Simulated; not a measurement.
## Charge state 0 of Ga_i (4-fold void) in GaN (F-43m)

One charge state (0) of a self-interstitial in GaN (F-43m), run in a cell of 54 host atoms with 1 Ga put in.

Main program and level: unnamed code; plane-wave PAW DFT, r2SCAN and HSE06; relaxation and single points of a defect supercell.

### 1. Set-up

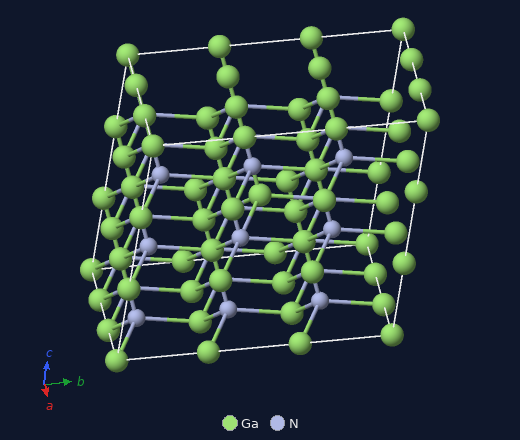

The cell as given, slightly off an axis (gallium green, nitrogen light blue). Bonds to atoms that aren't drawn are left out. Some periodic images of atoms are drawn too.

The cell holds 55 atoms: 28 Ga and 27 N. Cell: a = 9.542 Å, b = 9.542 Å, c = 9.542 Å, α = 60.0°, β = 60.0°, γ = 60.0°. It derives from GaN (space group F-43m). Nearest the centre at fractional (0.167, 0.833, 0.833): Ga55 at 0.00 Å, N14 at 1.95 Å, N6 at 1.95 Å, N36 at 1.95 Å, N18 at 1.95 Å, Ga35 at 2.25 Å, Ga23 at 2.25 Å, Ga13 at 2.25 Å.

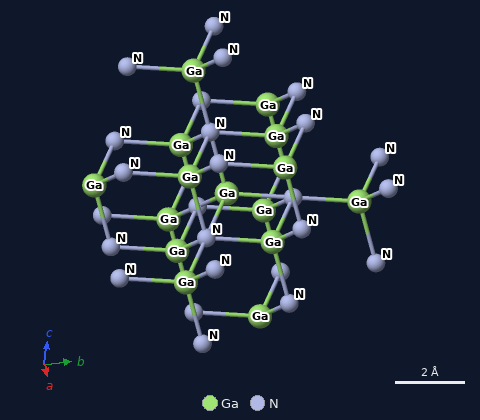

The atoms within 5 Å of the centre.

As a file:

```xyz
55
Lattice="0.0000 6.7473 6.7473 6.7473 0.0000 6.7473 6.7473 6.7473 0.0000" Properties=species:S:1:pos:R:3 pbc="T T T"
Ga    0.0000    0.0000    0.0000
N     1.1245    1.1245    1.1245
Ga    2.2491    2.2491    0.0000
N     3.3736    3.3736    1.1245
Ga    4.4982    4.4982    0.0000
N     5.6227    5.6227    1.1245
Ga    2.2491    0.0000    2.2491
N     3.3736    1.1245    3.3736
Ga    4.4981    2.2491    2.2491
N     5.6228    3.3736    3.3736
Ga    6.7473    4.4982    2.2491
N     7.8719    5.6227    3.3736
Ga    4.4982    0.0000    4.4982
N     5.6227    1.1245    5.6227
Ga    6.7473    2.2491    4.4982
N     7.8719    3.3736    5.6227
Ga    8.9964    4.4982    4.4982
N    10.1209    5.6227    5.6227
Ga    0.0000    2.2491    2.2491
N     1.1245    3.3736    3.3736
Ga    2.2491    4.4981    2.2491
N     3.3736    5.6228    3.3736
Ga    4.4982    6.7473    2.2491
N     5.6227    7.8719    3.3736
Ga    2.2491    2.2491    4.4981
N     3.3736    3.3736    5.6228
Ga    4.4981    4.4981    4.4981
N     5.6228    5.6228    5.6228
Ga    6.7473    6.7473    4.4981
N     7.8719    7.8719    5.6228
Ga    4.4982    2.2491    6.7473
N     5.6227    3.3736    7.8719
Ga    6.7473    4.4981    6.7473
N     7.8719    5.6228    7.8719
Ga    8.9964    6.7473    6.7473
N    10.1209    7.8719    7.8719
Ga    0.0000    4.4982    4.4982
N     1.1245    5.6227    5.6227
Ga    2.2491    6.7473    4.4982
N     3.3736    7.8719    5.6227
Ga    4.4982    8.9964    4.4982
N     5.6227   10.1209    5.6227
Ga    2.2491    4.4982    6.7473
N     3.3736    5.6227    7.8719
Ga    4.4981    6.7473    6.7473
N     5.6228    7.8719    7.8719
Ga    6.7473    8.9964    6.7473
N     7.8719   10.1209    7.8719
Ga    4.4982    4.4982    8.9964
N     5.6227    5.6227   10.1209
Ga    6.7473    6.7473    8.9964
N     7.8719    7.8719   10.1209
Ga    8.9964    8.9964    8.9964
N    10.1209   10.1209   10.1209
Ga   11.2454    6.7473    6.7473
```

Screening for the image-charge correction: ε∞ = 6.00, ε0 = 10.56, computed on the host (DFPT, PBEsol).

The cell's shortest repeat is 9.5 Å.

Spin is on, and the cell's moment is fixed at 1 μB.

### 2. Relaxation, r2SCAN

Each atom starts 0.05 Å or so off its site in a random direction: a symmetric start keeps its symmetry, and would miss off-centre moves and Jahn–Teller distortions. Forces are taken on a 2×2×2 shifted mesh. The electron count is odd, so at least one spin is unpaired; this run locks the moment at 1 μB.

Contents of q0_M1.relax/input.yaml:

```yaml
crystal:
  lattice:
    - [0.0, 2.24909695, 2.24909695]
    - [2.24909695, 0.0, 2.24909695]
    - [2.24909695, 2.24909695, 0.0]
  atoms:
    - { symbol: Ga, position: [0.0, 0.0, 0.0] }
    - { symbol: "N", position: [0.25, 0.25, 0.25] }
  supercell: [3, 3, 3]
  defects:
    - { interstitial: { symbol: Ga, position: [0.166667, 0.833333, 0.833333] } }
basis:
  ecutwfc: 500
  xc_grid: 2
hamiltonian:
  xc: r2scan
  pseudopotentials: { kind: paw, paw: { folder: soft_1 } }
kpoints:
  mp_grid: { grid: [2, 2, 2], shift: [0.5, 0.5, 0.5] }
magnetization:
  spin_polarized: true
  initial_magnetization: 1
  spin_locking: { lock_magnetization: hard }
scf:
  occupations: { method: fixed }
  max_iter: 60
output:
  forces: true
  charged_corrections:
    epsilon: 6.0
    static_epsilon: 10.56
    defect_position: [0.166667, 0.833333, 0.833333]
relax:
  f_tol: 0.02
  max_steps: 60
  random_displacement: { amplitude: 0.05, seed: 769 }
checkpoint:
  write: "../q0_M1.relax.run"
  compress: false
  write_wavefunctions: true
  write_every: 100000
```

Started as:

```console
dft run input.yaml --threads 32 --pin off --max-ram 84787MiB --backend cuda --events-out ev --progress --plain --runs-dir out --max-vram 78GiB
```

Numbers of over 12 decimals in the logs are rounded to 6 here.

The log of the run:

```text
[... repeated set-up lines and file paths are left out, and long positions are rounded to six places ...]
Warning: This run holds its total moment fixed (magnetization.spin_locking.lock_magnetization: hard) and mixes its density by anderson or broyden (scf.mixing.algorithm, typed or taken by auto). [...]
Engine: dft, aarch64-unknown-linux-gnu
Pseudopotentials: kind: paw
Pseudopotential: Ga, paw, valence charge 13, recommended cutoff 500 eV (meta_gga), soft_1/Ga.paw
Pseudopotential: N, paw, valence charge 5, recommended cutoff 500 eV (meta_gga), soft_1/N.paw
Functional definition: r2SCAN
  parameter k0 = 0.174
  parameter k1 = 0.065
  parameter a1 = 4.9479
  exchange = r2scan_x(k0 = k0, k1 = k1, a1 = a1)
  correlation = r2scan_c
[...]
Crystal: 55 atoms, lattice volume = 614.353 Å³
Basis set: ecut = 500 eV, 15593 PW (Γ), exchange–correlation on 144×144×144 points (8 copies of the dense FFT grid, shifted against one another)
Bands: 305, of which v1, the nominal top of the filled ones, is band 250 counted from 1 (249 counted from 0)
Symmetry: 1 space group operations
k-points: 4 of 8 (time reversal used)
Non-local potential: Ga, projectors of the file, l = 0: 2, l = 1: 2, l = 2: 3, l = 3: 1
Non-local potential: N, projectors of the file, l = 0: 2, l = 1: 2, l = 2: 1
PAW form: soft (Blöchl's): semilocal exchange-correlation on the pseudo side does not see the compensation charge
PAW frozen core: Ga, regenerated for the run's functional (the file was generated under x = pbe(κ = 0.804, μ = 0.219515), c = pbe(β = 0.066725))
PAW frozen core: N, regenerated for the run's functional (the file was generated under x = pbe(κ = 0.804, μ = 0.219515), c = pbe(β = 0.066725))
PAW one-centre angular grid: Ga, 590 points (default); XC on 160 Gauss nodes
PAW one-centre angular grid: N, 302 points (default); XC on 160 Gauss nodes
Initial density: superposition of atomic densities (chi_scale 0.1, normalization cell, long waves kept (reshape's long-wave potential 0.21 eV rms))
Starting moments: Σ|m| = 1 μB on 55 of 55 sites
Initial wavefunctions: pseudopotential atomic-orbital guess
[...]
Functional: x = r2scan, c = r2scan; τ floored in thin density (d = 2e-4 eV/Å³)
SCF iter   1: F=—  HF=-116550.410378 eV  |Δ(HF+E_count)|=         —  Δρ=5.82e-2 (↑5.63e-2 ↓5.82e-2)  dr2=6.73e1  dr2_τ=1.98e0  dr2_m=3.42e-2  M=1.000 μB ∫|m|=1.003 μB  Hψ=6923
preconditioner: auto → Resta (q_TF=auto, 2.635 Å⁻¹)  ε∞=4.5  [insulator: Δε(μ)=0.187 eV  Ē_g=17.943 eV  n_scr=180 (ndim 8)  ℏωp=33.5 eV  f_vac=0.000  ε∞_Penn≈4.5]
spin=Collinear: Resta preconditioning applied to the charge; magnetization (m = ρ↑ − ρ↓) channel mixes plain (no charge-response kernel on spin).
SCF iter   2: F=—  HF=-116539.473950 eV  |Δ(HF+E_count)|=    1.09e1  Δρ=3.66e-2 (↑3.66e-2 ↓3.62e-2)  dr2=2.43e1  dr2_τ=9.47e-2  dr2_m=1.46e-3  M=1.000 μB ∫|m|=1.028 μB  Hψ=4037  κ⁻¹=1.0e0(r=1)
[...]
SCF iter  12: F=-116537.405473 eV  HF=-116537.405469 eV  |Δ(HF+E_count)|=   2.72e-5  Δρ=1.38e-5 (↑1.35e-5 ↓1.38e-5)  dr2=1.81e-6  dr2_τ=1.80e-8  dr2_m=1.95e-8  M=1.000 μB ∫|m|=1.034 μB  Hψ=6464
SCF 1 converged in 12 iterations: F = -116537.405473 eV  dr2 = 1.81e-6
  greatest PAW one-centre occupation: 0.994 electrons in one spin orbital (limit 2), on the Ga atom at site 12 (counted from 0), in its partial waves of l = 2
relax step   1: F+E_penalty+E_count = -116537.40547251 eV  Δ(F+E_penalty+E_count) = +0.000e0 eV  max|allowed force component| = 5.834e0 eV/Å  Δτ_max = 0.0000 Å  (12 SCF iters, dr2 threshold 1.00e-5 eV, accepted)
[... the SCF cycles and remarks between the steps are left out from here to the last step ...]
relax step   2: F+E_penalty+E_count = -116540.77410488 eV  Δ(F+E_penalty+E_count) = -3.369e0 eV  max|allowed force component| = 2.466e0 eV/Å  Δτ_max = 0.1088 Å  (8 SCF iters, dr2 threshold 1.00e-4 eV, accepted)
relax step   5: F+E_penalty+E_count = -116541.77765640 eV  Δ(F+E_penalty+E_count) = -1.926e-2 eV  max|allowed force component| = 3.462e-1 eV/Å  Δτ_max = 0.0625 Å  (9 SCF iters, dr2 threshold 2.68e-6 eV, accepted)
relax step   8: F+E_penalty+E_count = -116541.95822385 eV  Δ(F+E_penalty+E_count) = +5.768e-2 eV  max|allowed force component| = 7.801e-1 eV/Å  Δτ_max = 0.1530 Å  (10 SCF iters, dr2 threshold 3.65e-5 eV, rejected (line search))
relax step  11: F+E_penalty+E_count = -116542.14738451 eV  Δ(F+E_penalty+E_count) = -5.888e-3 eV  max|allowed force component| = 2.713e-1 eV/Å  Δτ_max = 0.1134 Å  (9 SCF iters, dr2 threshold 4.43e-6 eV, accepted)
relax step  14: F+E_penalty+E_count = -116542.33171832 eV  Δ(F+E_penalty+E_count) = -8.385e-2 eV  max|allowed force component| = 7.621e-1 eV/Å  Δτ_max = 0.0975 Å  (11 SCF iters, accepted)
[...]
SCF 16 converged in 9 iterations: F = -116542.338465 eV  dr2 = 4.65e-7
[...]
relax step  17: F+E_penalty+E_count = -116542.36846748 eV  Δ(F+E_penalty+E_count) = -6.749e-3 eV  max|allowed force component| = 4.770e-2 eV/Å  Δτ_max = 0.0164 Å  (10 SCF iters, accepted)
[...]
NSCF: frozen V_eff on 4 k-points
the band table was solved once a step of the walk had ended and its energy, with any forces and stress, was formed, with the checks that follow a solve (10515 applications of the Hamiltonian). They found nothing against the state; [...]
[...]
iter 1 solved again at ethr=1.18e-11 eV; its pass at ethr=3.10e-3 eV (dr2=5.89e-8 eV) is discarded
SCF iter   1: F=—  HF=-116542.369196 eV  |Δ(HF+E_count)|=         —  Δρ=1.73e-6 (↑1.73e-6 ↓1.68e-6)  dr2=5.84e-8  dr2_τ=2.29e-10  dr2_m=1.70e-10  M=1.000 μB ∫|m|=1.048 μB  Hψ=8743
[...]
SCF iter   2: F=-116542.369196 eV  HF=-116542.369196 eV  |Δ(HF+E_count)|=   9.85e-8  Δρ=1.32e-6 (↑1.29e-6 ↓1.32e-6)  dr2=3.32e-8  dr2_τ=1.27e-10  dr2_m=1.06e-11  M=1.000 μB ∫|m|=1.048 μB  Hψ=6256
SCF 19 converged in 2 iterations: F = -116542.369196 eV  dr2 = 3.32e-8
[...]
NSCF: frozen V_eff on 4 k-points
the band table was solved once a step of the walk had ended and its energy, with any forces and stress, was formed, with the checks that follow a solve (7907 applications of the Hamiltonian). They found nothing against the state; [...]
SCF converged after 2 iterations
Stability not checked: this state was not tested for a lower state beside it, because the mixer in use, unlike msr1, does not test its closes by its own steps (another_mixer; see scf.mixing.algorithm and scf.lower_state_search)
Magnetization: 1.0000 μB (250.0000 up, 249.0000 down)
Absolute magnetization: 1.0316 μB (∫|ρ↑−ρ↓|, with the PAW one-centre terms)
Spin contamination: 0.0008 ħ² per cell (⟨S²⟩ above its minimum at these occupations)
Per-site moments (μB) at R_I (Å): [(0.0034368, 0.786567), (0.012131, 0.789091), (0.00246327, 0.800969), [... 6 left out ...]
Free energy (F): -116542.369196 eV
Harris-Foulkes:  -116542.369196 eV  (|F-HF|=9.74e-8)
Internal energy: -116542.369196 eV  (E = F + TS)
E sigma→0 (E₀):  -116542.369196 eV
Fermi energy:    13.046373 (↑ 13.361960, ↓ 12.063006) eV
--- Per-component energies (eV) ---
  E_band       = -262.224421
  E_kinetic    = 6636.705675
  E_local      = -39118.845009  (includes V_loc(G=0)·N_el)
  E_nonlocal   = -1523.441008
  E_hartree    = 25001.453758
  E_xc         = -3198.390492
  E_vxc        = -3856.706591  (∫ρ·V_xc dr)
  E_paw        = -59816.596138  (= ΣΔE_a)
  E_vpaw       = -12613.120359  (= ΣTr[D̂ρ^β])
  E_aug_tail   = 0.000703  (compensation charges beyond the density's cutoff)
  E_vtau       = 210.274887  (kinetic-family band-sum trace: ∫τ·v_τ [+ j·A + Jᵃ·Aᵃ] dr)
  E_ewald      = -44504.172605
  E_core_change = -19.084079  (= ΣΔE_core)
  E_smearing   = -0.000000  (= −TS)
  E_closure    = 0.000000  (closes the sum)
  Σ components = -116542.369196   (vs F -116542.369196, Δ=0.00e0)
--- Forces (eV/Å), atoms counted from 1 ---
  atom   1  Ga    -0.00532277    -0.00056766     0.00032233
  atom   2  N     -0.00187533    -0.00181507    -0.00296278
  [... 2 atoms left out ...]
  atom   5  Ga     0.00745084    -0.00623801     0.00108480
  atom   6  N      0.00344976    -0.00509791     0.00398276
  [... 49 more lines of this table ...]
  max |Σ_I F_I| component: 3.79e-4 eV/Å
--- Band table (eV; the first three rows and the last of 8) ---
  k-point 0 ↑: bands = ["-7.0999", "-6.6083", "-6.4426", "-6.4055", "-6.3871", "-6.2727", "-6.2647", "-6.2511", "-6.2409", "-6.2234", [... rest cut ...]
  k-point 1 ↑: bands = ["-6.9191", "-6.7454", "-6.5737", "-6.4728", "-6.4289", "-6.2979", "-6.2318", "-6.2286", "-6.1736", "-6.1682", [... rest cut ...]
--- Relaxed structure (18 steps of the walk, 15 accepted, 0 SCFs on fresh bases) ---
  F+E_penalty+E_count = -116542.36919620 eV   max|allowed force component| = 1.648e-2 eV/Å
  atoms:
    - { symbol: Ga, position: [-0.006861, 0.006976, 0.007532] }
    - { symbol: N, position: [0.085209, 0.083577, 0.084148] }
    [... 2 atoms left out ...]
    - { symbol: Ga, position: [-0.010863, -0.002194, 0.661019] }
    - { symbol: N, position: [0.090039, 0.069471, 0.752727] }
  [... 49 more lines of this table ...]
```

Elapsed: 34 s, on 1 × NVIDIA GB200 with 32 threads of Arm Neoverse V2, shared host; peak memory 3.6 GiB; 3 min of CPU time.

The steps of the relaxation:

```csv
step,energy less that of the first step (eV),largest force component (eV/Å)
1,0.0000,5.8338
2,-3.3686,2.4657
3,-4.3230,0.1270
4,-4.3529,0.2069
5,-4.3722,0.3462
6,-4.3977,0.6391
7,-4.6104,0.3495
8,-4.5528,0.7801
9,-4.6945,0.1758
10,-4.7360,0.1323
11,-4.7419,0.2713
12,-4.8424,0.3478
13,-4.8170,1.3033
14,-4.9262,0.7621
15,-4.9562,0.1871
16,-4.9330,0.2804
17,-4.9630,0.0477
18,-4.9637,0.0165
```

Relaxation steps 8, 13, 16 were tried and not accepted.

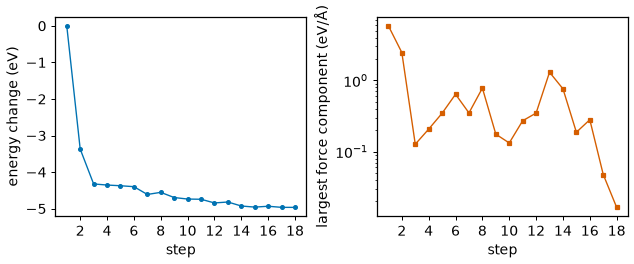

Energy and largest force along the relaxation.

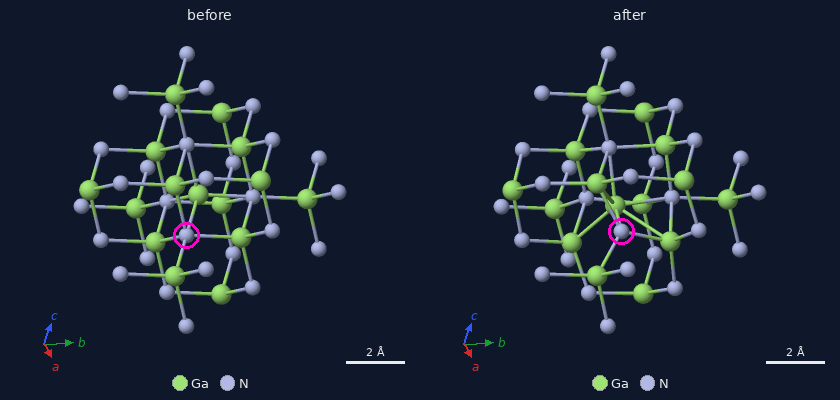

Before and after: the atoms that start within 5 Å of the centre. N36, which moves most, is ringed if it is among them.

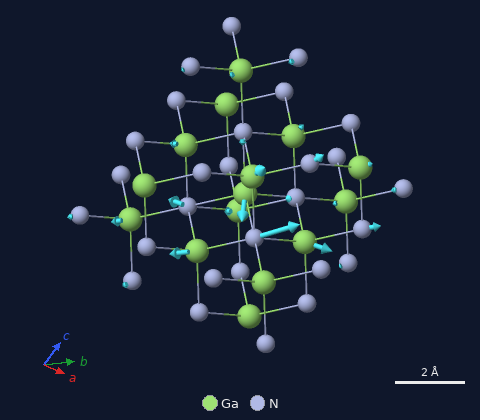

Displacements in the relaxation from the typed sites near the centre, exaggerated, the mean shift taken out; the longest in the cell stands for 0.75 Å.

The atoms that moved most (Å, from the sites as typed, ahead of the random displacement, the mean shift of all atoms taken out):

```csv
atom,dx,dy,dz,length
N36,0.486,0.406,0.407,0.753
Ga55,-0.361,0.212,0.213,0.469
Ga35,-0.189,-0.249,-0.248,0.399
N18,-0.025,-0.268,-0.269,0.381
Ga23,0.102,0.066,0.315,0.337
Ga31,0.102,0.313,0.065,0.336
Ga17,-0.111,-0.137,-0.137,0.223
N24,0.136,0.061,0.131,0.199
```

The largest force component ends at 0.0165 eV/Å, within the tolerance of 0.02 eV/Å. The energy fell by 4.96 eV, counted from the randomly displaced start.

Neighbours of Ga55 at the end:

```csv
atom,distance (Å)
N36,1.885
N6,2.088
N14,2.089
Ga35,2.177
Ga31,2.400
Ga23,2.400
N18,2.404
Ga5,2.609
Ga13,2.611
```

(Part 1 of 2 ends here.)

[Logs are printed without paths, hosts, clocks, repeated set-up lines and the standing remarks that a program may print on its own settings, such as how far it seeks lower states.]

[Hosts, paths, dates, database ids (printed as entryN), source tags and the programs' standing remarks are cut or masked in the printed files.]

[A defect's name tells the site on which it was built; relaxed atoms can leave that site.]

[For some hosts the program warned that the k-mesh of the response run may be too coarse for force constants and the static dielectric constant; such warnings are not shown here.]
